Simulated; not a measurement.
## Geometry relaxation, with input and output: CO$_{2}$

System: CO$_{2}$.
Method: RKS PBE0-D4/def2-TZVP.

Figures and captions count atoms from 1; the log counts them from 0 in places.

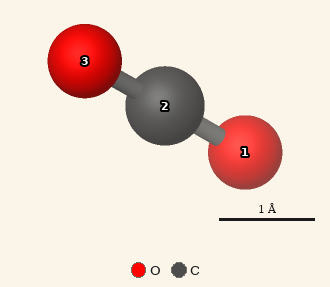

*The starting structure (ball-and-stick view, seen at an oblique angle; atoms are numbered from 1 in the order of the input).*

Bond lengths as drawn: C–O 1.16 Å.

Summary:

- outcome: converged
- total energy: −5128.4582 eV
- mean-field energy: −5128.4364 eV
- dispersion energy: −0.0218 eV
- SCF solution under orbital rotations: stable
- largest force (length of the vector) at the end: 0.002 eV/Å
- dipole moment: 0.00 D
- hardware: 4 threads of Intel Xeon, 31 GiB of memory available, shared host
- wall time: 1.1 s (CPU time 3.2 s)
- peak memory: 0.43 GiB

Input:
```yaml
crystal:
  periodic: [false, false, false]
  atoms:
    - {symbol: O, position_ang: [1.025580, -0.081057, -1.906162]}
    - {symbol: C, position_ang: [-0.101677, 0.160774, -1.809788]}
    - {symbol: O, position_ang: [-1.228877, 0.410457, -1.735288]}
basis:
  gaussian: {orbitals: def2-TZVP}
hamiltonian: {xc: pbe0, dispersion: d4}
relax: {f_tol: 0.005, max_steps: 200}
```

Run as:
```bash
dft run in.yaml --threads 4 --pin off --events-out ev --progress --plain --max-ram 9574MiB
```

Output:
```
Functional definition: PBE0
  name "PBE0"
  cite "Adamo & Barone, J. Chem. Phys. 110, 6158 (1999) doi:10.1063/1.478522"
  cite "Perdew, Burke & Ernzerhof, Phys. Rev. Lett. 77, 3865 (1996) doi:10.1103/PhysRevLett.77.3865"
  parent pbe
  parameter a = 0.25
  parameter kappa = 0.804
  parameter beta = 0.06672455060314922
  exchange = (1 - a)*pbe_x(kappa = kappa, mu = beta*pi^2/3) + a*exact_x
  correlation = pbe_c(beta = beta)
482 factors; their error is unknown
mean field evaluation 1: about -5125.1469 eV, gradient 4.7e1 eV
mean field evaluation 2: about -5121.0783 eV, gradient 6.9e1 eV
mean field evaluation 4: about -5128.4125 eV, gradient 7.2e-1 eV
mean field evaluation 8: about -5128.4354 eV, gradient 1.1e-3 eV
mean field -5128.43540527 eV, -188.4665249653 hartree, gradient 2.8e-5 eV, S^2 0.000000; 0 other end points of the search recorded, 0 dependent functions left out
the calculation of the forces begins
reference -5128.43542019 eV, -188.4665255136 hartree; 11, 11 occupied and 82, 82 virtual orbitals, 482 factors
relax step   1: F+E_penalty+E_count = -5128.45715641 eV  Δ(F+E_penalty+E_count) = +0.000e0 eV  max|allowed force component| = 1.662e-1 eV/Å  Δτ_max = 0.0000 Å  (24 SCF iters, accepted)
these checks for a lower state are left out or cut short: starts, cluster_reference, orbital_swaps, neighbouring_geometries, increment
482 factors; their error is unknown
mean field evaluation 16: about -5128.4138 eV, gradient 1.4e-4 eV
mean field -5128.43574148 eV, -188.4665373209 hartree, gradient 2.2e-5 eV, S^2 0.000000; 0 other end points of the search recorded, 0 dependent functions left out
the calculation of the forces begins
reference -5128.43575640 eV, -188.4665378693 hartree; 11, 11 occupied and 82, 82 virtual orbitals, 482 factors
relax step   2: F+E_penalty+E_count = -5128.45749286 eV  Δ(F+E_penalty+E_count) = -3.365e-4 eV  max|allowed force component| = 1.362e-1 eV/Å  Δτ_max = 0.0014 Å  (28 SCF iters, accepted)
these checks for a lower state are left out or cut short: starts, cluster_reference, orbital_swaps, neighbouring_geometries, increment
482 factors; their error is unknown
mean field -5128.43643144 eV, -188.4665626763 hartree, gradient 2.3e-5 eV, S^2 0.000000; 0 other end points of the search recorded, 0 dependent functions left out
the calculation of the forces begins
reference -5128.43644636 eV, -188.4665632247 hartree; 11, 11 occupied and 82, 82 virtual orbitals, 482 factors
relax step   3: F+E_penalty+E_count = -5128.45818277 eV  Δ(F+E_penalty+E_count) = -6.899e-4 eV  max|allowed force component| = 1.753e-3 eV/Å  Δτ_max = 0.0063 Å  (27 SCF iters, accepted)
482 factors; their error is unknown
mean field evaluation 32: about -5128.4145 eV, gradient 3.0e-5 eV
```

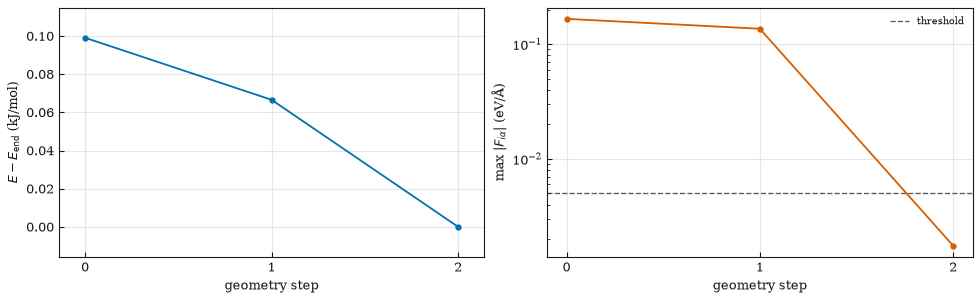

*Progress of the relaxation, step by step (the first geometry is step 0 here and step 1 in the log).*

After 2 geometry steps the energy has fallen by 0.10 kJ/mol. Largest force component: 0.17 eV/Å at the start, 0.0018 eV/Å at the end. The atom that moves furthest after the best rigid fit is C2 (0.008 Å). Largest moves by element: C 0.008 Å, O 0.004 Å. (Atoms are counted from 1 in the order of the input.)

```
mean field -5128.43643144 eV, -188.4665626763 hartree, gradient 1.2e-5 eV, S^2 0.000000; 1 other end points of the search recorded, 0 dependent functions left out
the calculation of the forces begins
reference -5128.43644636 eV, -188.4665632247 hartree; 11, 11 occupied and 82, 82 virtual orbitals, 482 factors
Total energy: -5128.45819770 eV, -188.4673625716 hartree
Atom 0 at     1.025499    -0.082336    -1.902549 Å, force    -0.000816    -0.000137     0.000938 eV/Å
Atom 1 at    -0.101659     0.163364    -1.817002 Å, force     0.000004     0.000629    -0.001753 eV/Å
Atom 2 at    -1.228814     0.409146    -1.731686 Å, force     0.000812    -0.000492     0.000815 eV/Å
Dipole moment:    -0.000000    -0.000022     0.000062 e Å
```

Trajectory as extended XYZ (Å, eV, eV/Å), 3 frames, from step=1 to step=3:
```
3
Properties=species:S:1:pos:R:3:forces:R:3 step=1 energy=-5128.45716
O     1.0256   -0.0811   -1.9062   -0.0135  -0.0269   0.0841
C    -0.1017    0.1608   -1.8098    0.0004   0.0597  -0.1662
O    -1.2289    0.4105   -1.7353    0.0131  -0.0327   0.0821
3
Properties=species:S:1:pos:R:3:forces:R:3 step=2 energy=-5128.45749
O     1.0255   -0.0813   -1.9055   -0.0008  -0.0243   0.0682
C    -0.1017    0.1612   -1.8111    0.0003   0.0489  -0.1362
O    -1.2288    0.4102   -1.7346    0.0004  -0.0246   0.0681
3
Properties=species:S:1:pos:R:3:forces:R:3 step=3 energy=-5128.45818
O     1.0255   -0.0823   -1.9025   -0.0008  -0.0001   0.0009
C    -0.1017    0.1634   -1.8170    0.0000   0.0006  -0.0018
O    -1.2288    0.4091   -1.7317    0.0008  -0.0005   0.0008
```

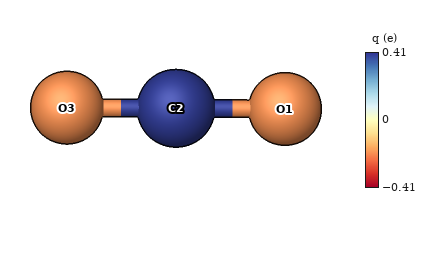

*Mulliken charges, as the colour of each atom (ball-and-stick view, seen on its broad side; atoms are numbered from 1 in the order of the input; Mulliken charges depend strongly on the basis).*

By element: O −0.20 and C +0.39 e.
